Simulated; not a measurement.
# Lattice vibrations of CaSe along high-symmetry lines

CaSe (space group Fm3̄m, No. 225), with a = 5.791 Å. The plot shows phonons computed with LDA by density-functional perturbation theory on 4 × 4 × 4 wavevectors, at the computed lattice constants. The density of states is smoothed a little.

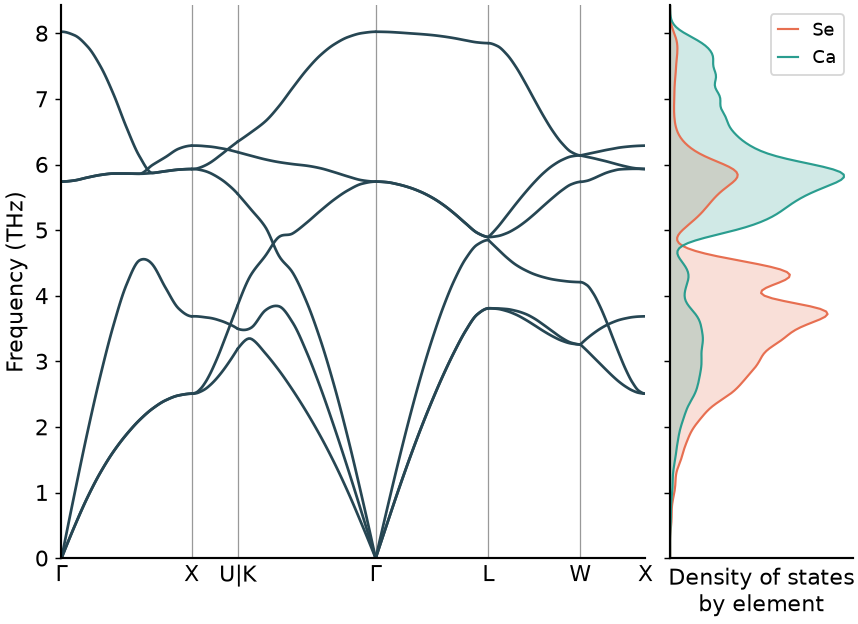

The highest frequency on these lines is 8.03 THz, at Γ. In the lowest 30 % of the frequency range Se has 69 % of the density of states, in the highest quarter Ca has 85 %. The slopes of the acoustic branches next to Γ give speeds of sound towards X of 2.8 km/s for the two transverse waves and 5.7 km/s for the longitudinal one. Close to Γ the long-range electric field of the longitudinal optical vibrations matters: towards X the highest mode starts at 8.03 THz, while without that field no zone-centre mode would lie above 5.74 THz.

| point | frequencies (THz) |
| --- | --- |
| Γ | 0.00 (3×), 5.74 (2×), 8.03 |
| X | 2.51 (2×), 3.69, 5.93 (2×), 6.29 |
| U, K | 3.19, 3.50, 3.86, 5.56, 6.19, 6.35 |
| L | 3.81 (2×), 4.85, 4.90 (2×), 7.85 |
| W | 3.26 (2×), 4.21, 5.74, 6.14 (2×) |

The run (DFPT phonons, LDA, CaSe, 2 atoms, k-mesh 8×8×8, cutoff 420 eV, q-mesh 4×4×4) took 1.7 min on 4 threads of Arm Neoverse V2, shared host.
